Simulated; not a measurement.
# Single-point calculation, with input and output: Al3Ni3N

- system: Al3Ni3N (slab, 7 atoms in the cell)
- method: DFT PBEsol, scalar-relativistic, plane waves, PAW, no spin polarisation

The structure derives from an entry of the Crystallography Open Database. It belongs to a series of runs on one base structure; here: N lifted by +1.20 A from its best place. Figures and captions count atoms from 1; the log counts them from 0 in places.

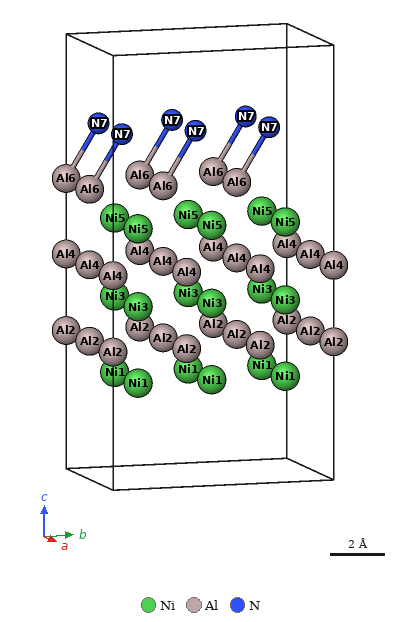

The structure (ball-and-stick view of the 2 × 3 repeat of the cell, with the vacuum cut short, seen slightly off an axis; atoms are numbered from 1 in the order of the input). An atom can appear more than once, as a periodic image.

## Results in brief

| quantity | value |
| --- | --- |
| outcome | converged |
| electrons treated | 68 |
| free energy | −19363.9025 eV |
| work function, top face | 7.83 eV |
| work function, bottom face | 4.77 eV |
| Fermi energy | 0.934 eV |
| gap on the k-point mesh | none (metallic) |
| work function (upper face) | 7.83 eV |
| largest force (length of the vector) | 2.974 eV/Å |
| hardware | 2 threads of Intel Xeon @ 2.50GHz (Skylake/Cascade Lake), 16 GiB of memory available, shared host |
| wall time | 19 s (CPU time 37 s) |
| peak memory | 0.61 GiB |

The program warns: the exchange-correlation potential is rough where the density is thin. The run has no spin polarisation, so a magnetic state may lie lower.

## Input file
```yaml
crystal:
  lattice:
    - [2.8621655562, 0.0, 0.0]
    - [0.0, 2.8621655562, 0.0]
    - [0.0, 0.0, 26.1554138905]
  atoms:
    - { symbol: Ni, position: [0.5, 0.5, 0.3249805198] }
    - { symbol: Al, position: [0.0, 0.0, 0.3796951109] }
    - { symbol: Ni, position: [0.5, 0.5, 0.4344097021] }
    - { symbol: Al, position: [0.0, 0.0, 0.4892465812] }
    - { symbol: Ni, position: [0.5, 0.5, 0.5461082211] }
    - { symbol: Al, position: [0.0, 0.0, 0.5974673309] }
    - { symbol: "N", position: [0.3333333333, 0.3333333333, 0.6799230256] }
basis:
  ecutwfc: 420
kpoints:
  mp_grid: { grid: [10, 10, 1] }
hamiltonian:
  xc: pbesol
scf:
  occupations: { method: gaussian, width: 0.1 }
output:
  forces: true
  stress: true
  eigenvalues: true
  write_density: true
  write_potential: true
  elf: true
  volumetric_format: npy
efield:
  axis: 3
  dipole_correction: true
  ramp_width: 0.04
```

Launch command:
```bash
dft run input.yaml --threads 2 --pin off --max-ram 5120MiB --backend cpu --events-out ev --progress --plain --runs-dir out
```

## Log
```
Engine: dft, x86_64-unknown-linux-gnu
Pseudopotentials: kind: paw
Pseudopotential: Ni, paw, valence charge 18, recommended cutoff 420 eV (normal), Ni.paw
Pseudopotential: Al, paw, valence charge 3, recommended cutoff 420 eV (normal), Al.paw
Pseudopotential: N, paw, valence charge 5, recommended cutoff 420 eV (normal), N.paw
Functional definition: PBEsol
  exchange = pbesol_x
  correlation = pbesol_c
Crystal: 7 atoms, lattice volume = 214.265 Å³
Basis set: ecut = 420 eV, 4187 PW (Γ), exchange–correlation on 40×40×360 points (8 copies of the dense FFT grid, shifted against one another)
Bands: 41, of which v1, the nominal top of the filled ones, is band 34 counted from 1 (33 counted from 0)
Symmetry: 2 space group operations
Space group: Cm (ITA 8), of the structure as read, at distance tolerance 6.0e-5 Å
k-points: 31 of 100 (time reversal used)
Non-local potential: Ni, projectors of the file, l = 0: 3, l = 1: 2, l = 2: 3, l = 3: 1
Non-local potential: Al, projectors of the file, l = 0: 2, l = 1: 2, l = 2: 1
Non-local potential: N, projectors of the file, l = 0: 2, l = 1: 2, l = 2: 1
PAW form: soft (Blöchl's): semilocal exchange-correlation on the pseudo side does not see the compensation charge
PAW frozen core: Ni, regenerated for the run's functional, and the local potential with it (the file was generated under x = pbe(κ = 0.804, μ = 0.2195149727645171), c = pbe(β = 0.06672455060314922))
PAW frozen core: Al, regenerated for the run's functional, and the local potential with it (the file was generated under x = pbe(κ = 0.804, μ = 0.2195149727645171), c = pbe(β = 0.06672455060314922))
PAW frozen core: N, regenerated for the run's functional, and the local potential with it (the file was generated under x = pbe(κ = 0.804, μ = 0.2195149727645171), c = pbe(β = 0.06672455060314922))
PAW one-centre angular grid: Ni, 590 points (default); XC on 64 Gauss nodes
PAW one-centre angular grid: Al, 110 points (default); XC on 64 Gauss nodes
PAW one-centre angular grid: N, 110 points (default); XC on 64 Gauss nodes
Initial density: superposition of atomic densities (neutral atoms: chi_scale 0, normalization atom), corrected by the library's trained network
Initial wavefunctions: pseudopotential atomic-orbital guess
Functional: x = pbesol(κ = 0.804, μ = 0.12345679012345678), c = pbesol(β = 0.046)
SCF iter   1: F=—  HF=-19363.944975 eV  |F-HF|=—  |Δ(HF+E_count)|=         —  Δρ=1.30e-2  dr2=7.29e-1  ethr=1.77e-3  p=-0.141 e·Å  D=-1.19e-1 V/Å  ΔV_dip=3.12 eV  dr2_dipole=8.08e-2  V_vac-E_F(+/−)=7.88/4.76 eV  ⟨swp⟩=10.8  Hψ=6820  notcnv=0
efield: sawtooth ramp at fractional position 0.9825 (placed from the atoms, in the widest stretch of the axis that holds none; the zero of the levels goes with the place), width 0.0400; the density the first Hamiltonian is built on has a dipole p = -0.141 e·Å; the dipole correction subtracts the counter field D = -1.19e-1 V/Å, which shifts the + side's vacuum level by +3.12 eV against the − side's; the planar-averaged density in the ramp window peaks in size at 9.7e-6 e/Å³
preconditioner: auto → LDOS  [metal: Δε(μ)=0.013 eV  Ē_g=5.626 eV  σ=0.100 eV  W_gap=0.07  n_scr=38 (ndim 8)  ℏωp=16.8 eV  f_vac=0.538  D(μ)=4.65/eV (n_scr^D=16)  β→1.0]
SCF iter   2: F=—  HF=-19363.976682 eV  |F-HF|=—  |Δ(HF+E_count)|=   3.17e-2  Δρ=2.18e-2  dr2=6.44e-1  ethr=1.07e-3  p=-0.131 e·Å  D=-1.10e-1 V/Å  ΔV_dip=2.89 eV  dr2_dipole=6.18e-3  V_vac-E_F(+/−)=7.75/4.85 eV  ⟨swp⟩=2.1  Hψ=2204  notcnv=0  defer=48
SCF iter   3: F=—  HF=-19363.903928 eV  |F-HF|=—  |Δ(HF+E_count)|=   7.28e-2  Δρ=8.85e-3  dr2=1.22e-1  ethr=9.47e-4  p=-0.134 e·Å  D=-1.13e-1 V/Å  ΔV_dip=2.97 eV  dr2_dipole=1.01e-4  V_vac-E_F(+/−)=7.76/4.79 eV  ⟨swp⟩=2.3  Hψ=1676  notcnv=0  defer=48
SCF iter   4: F=—  HF=-19363.902879 eV  |F-HF|=—  |Δ(HF+E_count)|=   1.05e-3  Δρ=3.13e-3  dr2=1.70e-2  ethr=1.80e-4  p=-0.137 e·Å  D=-1.16e-1 V/Å  ΔV_dip=3.04 eV  dr2_dipole=1.12e-3  V_vac-E_F(+/−)=7.78/4.75 eV  ⟨swp⟩=2.3  Hψ=2211  notcnv=0  defer=44
SCF iter   5: F=—  HF=-19363.901926 eV  |F-HF|=—  |Δ(HF+E_count)|=   9.53e-4  Δρ=1.05e-3  dr2=1.63e-3  ethr=2.50e-5  p=-0.137 e·Å  D=-1.16e-1 V/Å  ΔV_dip=3.03 eV  dr2_dipole=9.67e-7  V_vac-E_F(+/−)=7.79/4.76 eV  ⟨swp⟩=2.3  Hψ=2059  notcnv=0  defer=43
SCF iter   6: F=—  HF=-19363.902497 eV  |F-HF|=—  |Δ(HF+E_count)|=   5.71e-4  Δρ=6.72e-4  dr2=1.62e-3  ethr=2.40e-6  p=-0.138 e·Å  D=-1.16e-1 V/Å  ΔV_dip=3.05 eV  dr2_dipole=5.60e-4  V_vac-E_F(+/−)=7.81/4.76 eV  ⟨swp⟩=2.4  Hψ=1945  notcnv=0  defer=43
SCF iter   7: F=—  HF=-19363.902527 eV  |F-HF|=—  |Δ(HF+E_count)|=   3.04e-5  Δρ=3.77e-4  dr2=6.80e-4  ethr=2.38e-6  p=-0.138 e·Å  D=-1.17e-1 V/Å  ΔV_dip=3.05 eV  dr2_dipole=2.64e-4  V_vac-E_F(+/−)=7.82/4.77 eV  ⟨swp⟩=1.5  Hψ=1276  notcnv=0  defer=43
SCF iter   8: F=—  HF=-19363.902570 eV  |F-HF|=—  |Δ(HF+E_count)|=   4.26e-5  Δρ=1.10e-4  dr2=3.20e-5  ethr=1.00e-6  p=-0.138 e·Å  D=-1.17e-1 V/Å  ΔV_dip=3.06 eV  dr2_dipole=8.13e-6  V_vac-E_F(+/−)=7.83/4.77 eV  ⟨swp⟩=1.9  Hψ=1584  notcnv=0  defer=43
SCF iter   9: F=—  HF=-19363.902493 eV  |F-HF|=—  |Δ(HF+E_count)|=   7.70e-5  Δρ=3.81e-5  dr2=2.56e-6  ethr=4.70e-8  p=-0.138 e·Å  D=-1.17e-1 V/Å  ΔV_dip=3.06 eV  dr2_dipole=2.60e-7  V_vac-E_F(+/−)=7.83/4.77 eV  ⟨swp⟩=2.0  Hψ=1840  notcnv=0  defer=43
SCF iter  10: F=—  HF=-19363.902495 eV  |F-HF|=—  |Δ(HF+E_count)|=   2.31e-6  Δρ=3.03e-5  dr2=1.30e-6  ethr=3.76e-9  p=-0.138 e·Å  D=-1.17e-1 V/Å  ΔV_dip=3.06 eV  dr2_dipole=8.28e-9  V_vac-E_F(+/−)=7.83/4.77 eV  ⟨swp⟩=2.7  Hψ=2422  notcnv=0  defer=43
SCF iter  11: F=—  HF=-19363.902496 eV  |F-HF|=—  |Δ(HF+E_count)|=   6.43e-7  Δρ=1.16e-5  dr2=2.04e-7  ethr=1.91e-9  p=-0.138 e·Å  D=-1.17e-1 V/Å  ΔV_dip=3.06 eV  dr2_dipole=8.16e-9  V_vac-E_F(+/−)=7.83/4.77 eV  ⟨swp⟩=2.0  Hψ=1615  notcnv=0  defer=43
SCF iter  12: F=-19363.902496 eV  HF=-19363.902496 eV  |F-HF|=1.27e-8  |Δ(HF+E_count)|=   4.11e-7  Δρ=2.46e-6  dr2=1.41e-8  ethr=1.47e-10  p=-0.138 e·Å  D=-1.17e-1 V/Å  ΔV_dip=3.06 eV  dr2_dipole=3.93e-9  V_vac-E_F(+/−)=7.83/4.77 eV  ⟨swp⟩=19.5  Hψ=11513  notcnv=0
SCF 1 converged in 12 iterations: F = -19363.902496 eV  dr2 = 1.41e-8
  greatest PAW one-centre occupation: 1.001 electrons in one spin orbital (limit 2), on the Ni atom at site 0 (counted from 0), in its partial waves of l = 1
```

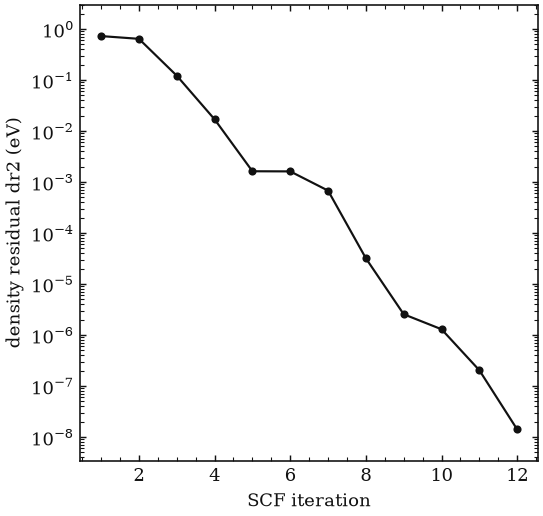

Convergence of the self-consistent field: density residual dr2 against the SCF iteration. The residual falls at every step.

```
WARN: The output density's exchange-correlation potential varies sharply where the density is thin. Do not read a vacuum level from v_tot or v_xc, or from such a field of the output density. On a cell that repeats whose density bears no net charge and no dipole along the vacuum's axis use v_es (v_loc + v_h of the components); under efield.dipole_correction with no amplitude use v_es + v_field, which holds any external_charges[].barrier, or the levels of the report's work_function block, which leave it out; under a non-zero efield.amplitude the vacuum is tilted and has no level; on a cell that repeats and bears such a dipole with no correction it is tilted too, and efield.dipole_correction with no amplitude gives each side of its ramp a level where efield: is served; in a cell that repeats whose density bears a net charge (total_charge, or a fill off its count) it is curved and has none; of a slab under crystal.periodic whose density bears no net charge use v_es, which has a level on each side, short of where the two are joined; of another it falls or rises all the way out and has none; of a slab beside external_charges read slab_vacuum_level instead, which it has where they leave it neutral. The grid or the basis barely resolves most such structure, and the values can differ between equally converged runs; as a rule a tighter scf.convergence.dr2_threshold does not remove it. Where the density itself ripples (under the LDA too) a higher basis.ecutwfc lessens it. The files hold the spikes' plane waves up to the density's cutoff. Files: v_tot_of_output_density and the like, and their columns of v_z.tsv (output.write_potential); v_xc_of_output_density and the like, and their columns of v_comp_z.tsv (output.write_potential_components). Measured: with its Gaussian average of σ = 0.25 Å subtracted twice, the exchange-correlation potential is over 0.1 eV at 14 of the grid points where the equally averaged density (valence and model cores) is under 1e-3 e/Å³, and 0.378 eV at the most among them, at an averaged density of 4.5e-7 e/Å³. The input density's (outcome.potential() and, of a run that writes arrays, v_tot and v_xc) is over 0.1 eV, so measured, at 43 points of its own thin density, 0.208 eV at the most. See output.write_potential in the manual, Limitations
SCF converged after 12 iterations
Free energy (F): -19363.902496 eV
Harris-Foulkes:  -19363.902496 eV  (|F-HF|=1.27e-8)
Internal energy: -19363.878119 eV  (E = F + TS)
E sigma→0 (E₀):  -19363.890308 eV
Entropy (-TS):   -0.024377 eV (-3.482 meV/atom)
Fermi energy:    0.934198 eV
Dipole field:    D = -0.117023 V/Å  (p = -0.138567 e·Å, saw-weighted, corrected)
Work function:   Φ+ = 7.8324 eV   Φ− = 4.7716 eV
Levels:          The Fermi level and band energies are counted from a zero that moves with the ramp; work functions are not
--- Per-component energies (eV) ---
  E_band       = -1831.814911
  E_kinetic    = 1042.727798
  E_local      = -101413.722657  (includes V_loc(G=0)·N_el)
  E_nonlocal   = 1998.008105
  E_hartree    = 49328.306484
  E_xc         = -426.408627
  E_vxc        = -485.004043  (∫ρ·V_xc dr)
  E_paw        = -6281.934720  (= ΣΔE_a)
  E_vpaw       = -1621.690494  (= ΣTr[D̂ρ^β])
  E_aug_tail   = 0.001345  (compensation charges beyond the density's cutoff)
  E_efield     = 0.008108  (sawtooth field / dipole correction)
  E_vefield    = -8.764904  (∫n·V_field dr)
  E_ewald      = 36388.458663
  E_core_change = 0.677382  (= ΣΔE_core)
  E_smearing   = -0.024377  (= −TS)
  E_closure    = -0.000000  (closes the sum)
  Σ components = -19363.902496   (vs F -19363.902496, Δ=0.00e0)
--- Forces (eV/Å), atoms counted from 1 ---
  atom   1  Ni    -0.00127652    -0.00127652     0.73897251
  atom   2  Al    -0.00423525    -0.00423525    -1.04161138
  atom   3  Ni    -0.00519619    -0.00519619     0.46159839
  atom   4  Al    -0.01049034    -0.01049034    -0.04953196
  atom   5  Ni     0.07350736     0.07350736    -0.54944961
  atom   6  Al     0.34881031     0.34881031     2.93254313
  atom   7  N     -0.40111845    -0.40111845    -2.49247055
  max |Σ_I F_I| component: 5.05e-5 eV/Å
--- Stress (GPa, compression-positive) ---
       -4.594366      -0.106119      -0.657029
       -0.106119      -4.594366      -0.657029
       -0.657029      -0.657029      -4.336201
  P = ⅓ Tr σ = -4.5083 GPa (-45.083 kbar)
--- Band table (eV; the first three rows and the last of 31) ---
  k-point 0: bands = ["-102.2318", "-102.0923", "-101.2471", "-62.7956", "-62.7936", "-62.7588", "-62.6590", "-62.6575", "-62.6186", "-61.8158", "-61.7993", "-61.7984", "-11.6930", "-9.8790", "-8.5265", "-6.5186", "-4.2540", "-2.7471", "-2.3726", "-2.1193", "-1.9408", "-1.2426", "-1.2417", "-1.0491", "-0.9103", "-0.9092", "-0.7423", "-0.5913", "-0.2329", "0.0776", "0.0780", "0.2801", "0.4099", "1.3623", "1.9035", "1.9369", "3.5656", "5.3828", "6.0429", "6.9947", "7.0108"]
  k-point 1: bands = ["-102.2316", "-102.0921", "-101.2470", "-62.7974", "-62.7941", "-62.7586", "-62.6608", "-62.6579", "-62.6184", "-61.8156", "-61.8012", "-61.7986", "-11.6178", "-9.6959", "-8.3501", "-6.3683", "-4.1137", "-2.6669", "-2.3659", "-2.1003", "-1.8866", "-1.3121", "-1.2276", "-1.0765", "-0.9420", "-0.9000", "-0.8172", "-0.6648", "-0.1763", "-0.0572", "0.0853", "0.3570", "0.3668", "1.4213", "1.6199", "1.9506", "3.7210", "5.3019", "5.5632", "6.2260", "6.6643"]
  k-point 2: bands = ["-102.2312", "-102.0918", "-101.2466", "-62.8033", "-62.7939", "-62.7581", "-62.6669", "-62.6575", "-62.6179", "-61.8151", "-61.8071", "-61.7982", "-11.4121", "-9.1517", "-7.8281", "-5.9351", "-3.7156", "-2.4837", "-2.4182", "-2.0988", "-1.7907", "-1.4111", "-1.2826", "-1.1897", "-1.0102", "-0.8816", "-0.8767", "-0.8364", "-0.2710", "-0.0780", "0.0976", "0.2299", "0.4981", "0.6573", "1.8818", "2.0284", "2.9880", "4.2162", "4.4148", "5.9320", "6.2703"]
  k-point 30: bands = ["-102.2286", "-102.0892", "-101.2441", "-62.8181", "-62.8164", "-62.7548", "-62.6815", "-62.6802", "-62.6144", "-61.8211", "-61.8203", "-61.8118", "-10.0885", "-4.3068", "-3.7336", "-3.0440", "-3.0426", "-2.4694", "-2.4637", "-2.0617", "-1.8794", "-1.7820", "-1.7543", "-1.0442", "-0.5661", "-0.5655", "-0.3182", "-0.2172", "-0.1523", "-0.0866", "0.0956", "0.6934", "0.7894", "1.0108", "1.1289", "2.4787", "3.0175", "3.3429", "3.3669", "3.5241", "3.9685"]
```

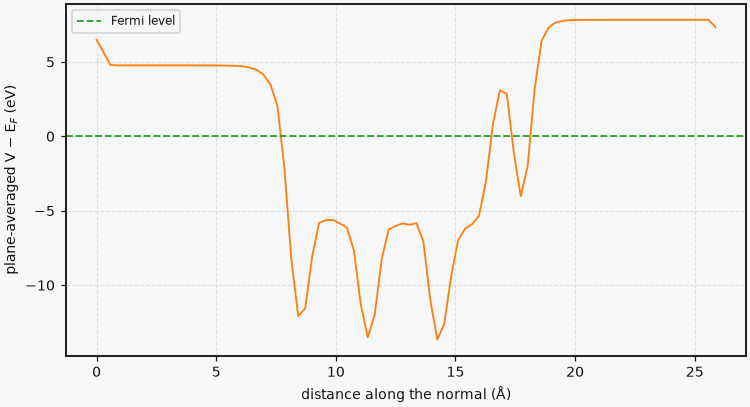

Plane average of the electrostatic potential energy of an electron across the cell, from the Fermi level. The vacuum level lies 7.83 eV above the Fermi level on the upper side and 4.77 eV on the lower.

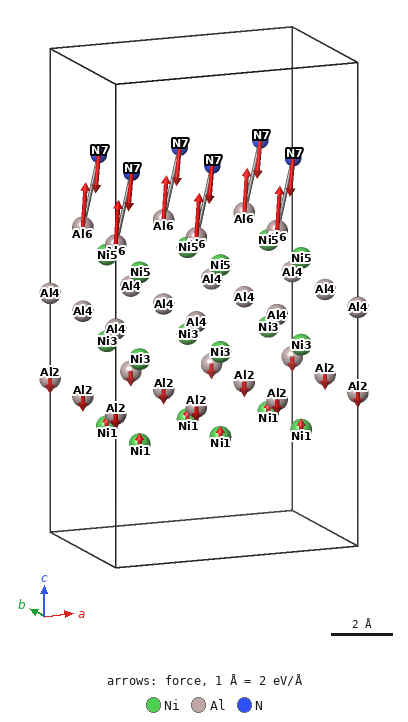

Forces on the atoms as red arrows (ball-and-stick view of the 3 × 2 repeat of the cell, with the vacuum cut short, seen slightly off an axis; atoms are numbered from 1 in the order of the input); the smallest are left out. The largest act on Al6 (2.97 eV/Å); N7 (2.56 eV/Å); Al2 (1.04 eV/Å). The geometry is not a stationary point of this energy.

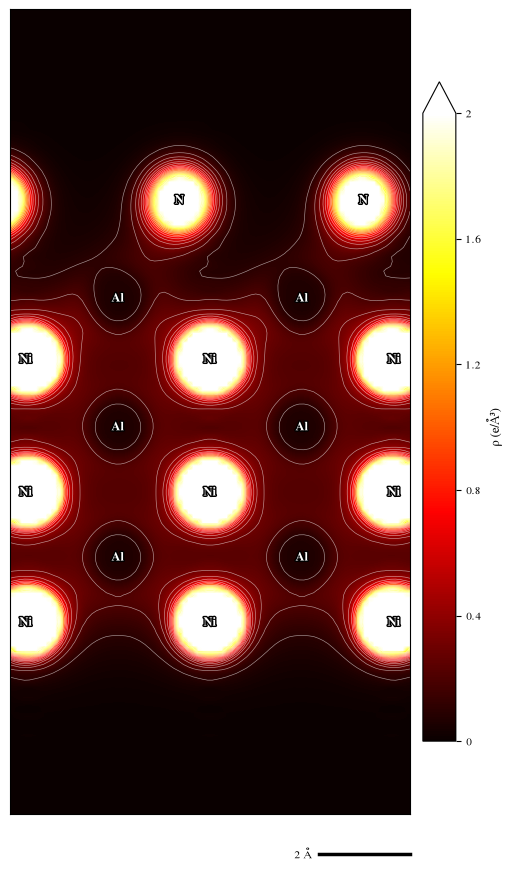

Valence electron density on the (11̄0) plane of the calculation cell, a cut from vacuum to vacuum. Al–Ni (2.43 Å): ρ is about 0.33 e/Å³ halfway. Al–N (2.54 Å): the density is about 0.23 e/Å³ at the midpoint. Al–Ni (2.48 Å): the density is about 0.3 e/Å³ at the midpoint. The density dies away to nearly zero in the vacuum. Core electrons are frozen (PAW), so the fields are smoothed inside the atomic spheres.

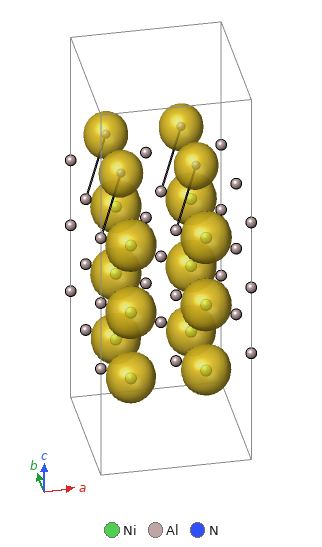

Isosurface of the valence pseudo-density at 0.5 e/Å³ (yellow), seen at an oblique angle. Sticks mark near contacts. At this value the density breaks into separate islands; it holds about 75 % of the electrons treated as valence (semicore included). It is pinched off along the Al–Ni (2.43 Å), Al–N (2.54 Å) and Al–Ni (2.48 Å) contacts. On the grid the lowest density along these lines, outside the cores, is 0.27 e/Å³ (Al–Ni, 2.43 Å), 0.18 e/Å³ (Al–N, 2.54 Å) and 0.25 e/Å³ (Al–Ni, 2.48 Å).
